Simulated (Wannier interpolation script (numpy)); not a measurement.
# Spin Hall conductivity of TiRu

TiRu (space group Pm3̄m, No. 221); a = 3.067 Å. The sum runs over 70 × 70 × 70 k-points of a Wannier model, built from a PBE run with spin–orbit coupling in the unnamed code on 5 × 5 × 5 points, with Fermi occupations at 300 K. The component σ^z_xy gives the flow along x of spin along z when the field points along y; the unit is (ħ/e) S/cm, and numbers given in ħ/2e are twice as large. In this cubic crystal one number holds for every such set of perpendicular axes, up to the sign.

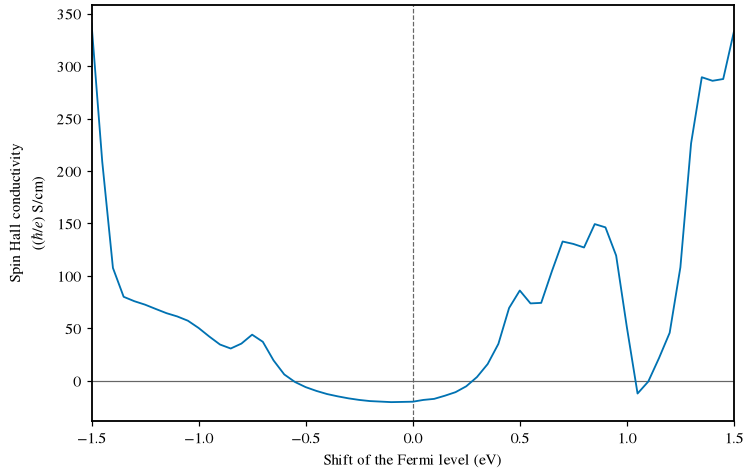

The spin Hall conductivity of the neutral crystal, at zero shift, is −20 (ħ/e) S/cm. Within 0.1 eV to either side it lies between −20 and −17 (ħ/e) S/cm. The curve lies farthest from zero at −1.50 eV, the edge of the range, with 341 (ħ/e) S/cm. So close to a change of sign, neither the size nor the sign of that value is settled. Small kinks in the curve can come from the finite mesh. The horizontal axis shifts the Fermi level through fixed bands, a rough stand-in for doping or alloying. This is the intrinsic part alone; skew scattering and side jump are left out.

Values given without a source come from calculations.

The run (Wannier interpolation script, sums over meshes up to 70×70×70, PBE, spin-orbit, TiRu, 2 atoms, k-mesh 5×5×5, cutoff 420 eV) took 59 s on 2 threads of Arm Neoverse V1, shared host. The earlier runs whose files it reads are not counted.
